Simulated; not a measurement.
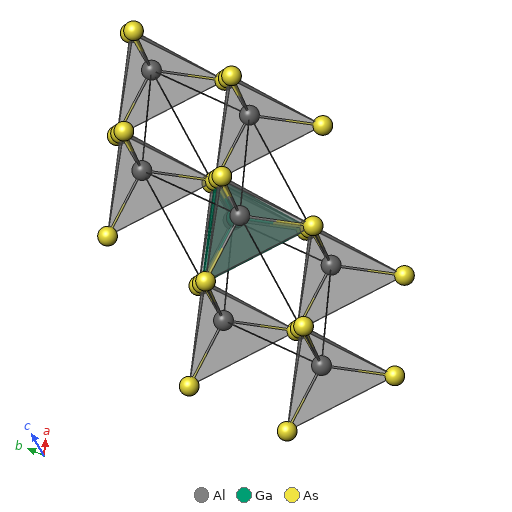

System: AlGaAs₂, space group R3m (No. 160). The picture shows the cell.

Input file:
```
crystal:
  lattice:
    - [2.0040664931, 1.1570483293, 6.5441842517]
    - [-2.0040664931, 1.1570483293, 6.5441842517]
    - [0.0, -2.3140966586, 6.5441842517]
  atoms:
    - { symbol: Al, position: [0.9997565747, 0.9997565747, 0.9997565747] }
    - { symbol: Ga, position: [0.5001513576, 0.5001513576, 0.5001513576] }
    - { symbol: As, position: [0.1249868051, 0.1249868051, 0.1249868051] }
    - { symbol: As, position: [0.6251062626, 0.6251062626, 0.6251062626] }
basis:
  ecutwfc: 420
kpoints:
  mp_grid: { grid: [12, 12, 12] }
hamiltonian:
  xc: pbesol
scf:
  occupations: { method: fixed }
output:
  eigenvalues: true
phonons:
  method: dfpt
  dielectric: true
  rigid_motions: translations
  eigenvectors: true
  qmesh: [3, 3, 3]
  temperatures: { t_max: 1000, t_step: 100 }
  qpath:
    path:
      - [[0.0, 0.0, 0.0], [-0.5, -0.5, -0.5], [-0.5, -0.18750681, -0.81249319]]
      - [[-0.18750681, 0.18750681, -0.5], [0.0, 0.0, -0.5], [0.0, 0.0, 0.0], [0.0, 0.34375341, -0.34375341]]
      - [[-0.34375341, 0.0, -0.65624659], [-0.5, 0.0, -0.5], [0.0, 0.0, 0.0]]
    npoints: 8
```

Launched with:
```bash
dft run input.yaml --threads 4 --pin off --max-ram 12288MiB --backend cpu --events-out ev --progress --plain --runs-dir out
```

Method: harmonic phonon frequencies at the irreducible points of a q mesh with atoms at rest in the given cell, q in fractions of the reciprocal cell vectors, no long-range term at q = 0, imaginary frequencies are negative, the first points where there are many; plane waves with PAW datasets. Level: PBEsol, no spin polarisation.

wave cutoff 420 eV; k mesh 12×12×12; occupations fixed; pressure 0 GPa; phonon method linear response; q mesh 3×3×3.

Describe the result: the phonon frequencies at several wave vectors (in fractions of the reciprocal vectors of the given cell).

No frequency is imaginary, so the structure is stable to these displacements at the wave vectors computed. The highest mode among the wave vectors computed lies at 375.3 cm⁻¹, at (0.33 0.33 0.33) (at the zone centre itself the field of polar modes is left out).

```tsv
at	frequency (cm⁻¹)
(0 0 0)	0.0
(0 0 0)	0.0
(0 0 0)	0.0
(0 0 0)	63.7
(0 0 0)	63.7
(0 0 0)	206.6
(0 0 0)	242.4
(0 0 0)	253.8
(0 0 0)	253.8
(0 0 0)	354.4
(0 0 0)	354.4
(0 0 0)	357.5
(0 0 0.33)	67.6
(0 0 0.33)	81.8
(0 0 0.33)	86.6
(0 0 0.33)	119.1
(0 0 0.33)	148.9
(0 0 0.33)	191.2
(0 0 0.33)	225.3
(0 0 0.33)	244.6
(0 0 0.33)	259.3
(0 0 0.33)	334.0
(0 0 0.33)	338.7
(0 0 0.33)	364.0
(0 0.33 0.33)	58.4
(0 0.33 0.33)	58.7
(0 0.33 0.33)	84.2
(0 0.33 0.33)	103.2
(0 0.33 0.33)	168.4
(0 0.33 0.33)	194.6
(0 0.33 0.33)	238.6
(0 0.33 0.33)	246.2
(0 0.33 0.33)	251.3
(0 0.33 0.33)	342.2
(0 0.33 0.33)	344.5
(0 0.33 0.33)	364.3
(0 0.33 -0.33)	79.2
(0 0.33 -0.33)	94.7
(0 0.33 -0.33)	108.6
(0 0.33 -0.33)	130.7
(0 0.33 -0.33)	185.5
(0 0.33 -0.33)	189.2
(0 0.33 -0.33)	216.4
(0 0.33 -0.33)	238.2
(0 0.33 -0.33)	256.0
(0 0.33 -0.33)	332.1
(0 0.33 -0.33)	336.6
(0 0.33 -0.33)	347.4
(0.33 0.33 0.33)	40.4
(0.33 0.33 0.33)	40.4
(0.33 0.33 0.33)	61.1
(0.33 0.33 0.33)	61.1
(0.33 0.33 0.33)	91.6
(0.33 0.33 0.33)	171.4
(0.33 0.33 0.33)	252.4
(0.33 0.33 0.33)	252.4
(0.33 0.33 0.33)	262.8
(0.33 0.33 0.33)	351.6
(0.33 0.33 0.33)	351.6
(0.33 0.33 0.33)	375.3
```
(the first 60 of 72 rows)

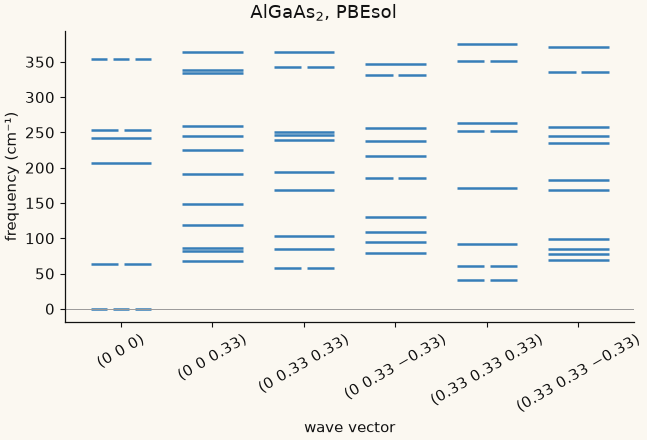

Imaginary frequencies are drawn as negative.

Note: field response not converged on the k mesh; image ties in doubt; phonon interpolation lacks quadrupole term.

Time and hardware: the PBEsol phonon run behind this needed 50 min on 4 threads of Intel Xeon 6975P-C (Granite Rapids), with a peak memory of 8 GiB. The host was shared, and the program was a development build.
